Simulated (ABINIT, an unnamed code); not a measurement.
The system is AlN, space group P6_3mc.

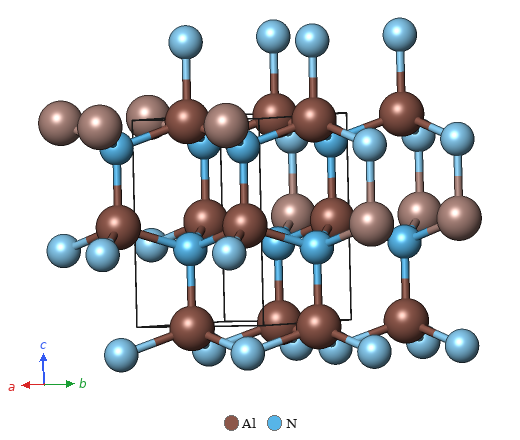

The structure (aluminium brown, nitrogen blue). 2×2×1 cells are drawn. Some periodic images of atoms are drawn too.

It takes space group P6_3mc (No. 186, hexagonal). The conventional cell has a = 3.052 Å, b = 3.052 Å, c = 4.873 Å, α = 90.00°, β = 90.00°, γ = 120.00°. Nearest to Al lie 4 N at 1.85 to 1.86 Å. N has 4 Al at 1.85 to 1.86 Å nearest. Farther neighbours and most contacts between anions are not listed.

```xyz
4
Lattice="3.0515 0.0000 0.0000 -1.5258 2.6427 0.0000 0.0000 0.0000 4.8727" Properties=species:S:1:pos:R:3 pbc="T T T"
Al    0.0000    1.7618   -0.0065
Al    1.5258    0.8809    2.4299
N     0.0000    1.7618    1.8581
N     1.5258    0.8809    4.2944
```

Method: DFT LDA, scalar-relativistic, plane waves, PseudoDojo norm-conserving pseudopotentials (ABINIT 10.8.3). Run with cutoff 51 Ha, 9×9×4 k-mesh, ecutsm 3 Ha, nonlocal form spherical harmonics, fixed occupations, acoustic sum rule “1”, chneut 1.

The database entry behind the starting cell differs from later determinations by our own check (inner coordinate u about 0.002 short), so it need not match the best structure at ambient conditions.

**Question.** Predict the static dielectric tensor (ions relaxed, fixed cell).

With one main axis (hexagonal system), two principal values must be equal and the third, along that axis, is free. Polar modes add to the electronic screening, so the static value lies above ε∞ (4.37 on average), here by 3.73. The principal values of the static dielectric tensor (ions relaxed, fixed cell) are 7.61, 7.61 and 9.07.

Static dielectric tensor (ions relaxed, fixed cell):

```
7.61 0.00 0.00
0.00 7.61 0.00
0.00 0.00 9.07
```

Measured cost of this study's runs, whether or not they are used above (ABINIT, LDA, AlN, 4 atoms, k-mesh 9×9×4, cutoff 51 Ha), on shared hosts:

| run | hardware | wall time |
| --- | --- | --- |
| single point | 8 MPI ranks of AMD EPYC 9B45 (Zen 5) | 4.1 s |
| zone-centre linear response | 8 MPI ranks of AMD EPYC 9B45 (Zen 5) | 2.4 min |
| zone-centre analysis | 1 thread of AMD EPYC 9B45 (Zen 5) | 0.58 s |

Each time is that of one step. Some steps read the files of earlier runs, which need not all be listed here.

[Host names and launcher messages were left out of these logs when they were recorded.]

[Logs are printed without paths, hosts, clocks, repeated set-up lines and the standing remarks that a program may print on its own settings, such as how far it seeks lower states.]

[Hosts, paths, dates, database ids (printed as entryN), source tags and the programs' standing remarks are cut or masked in the printed files.]
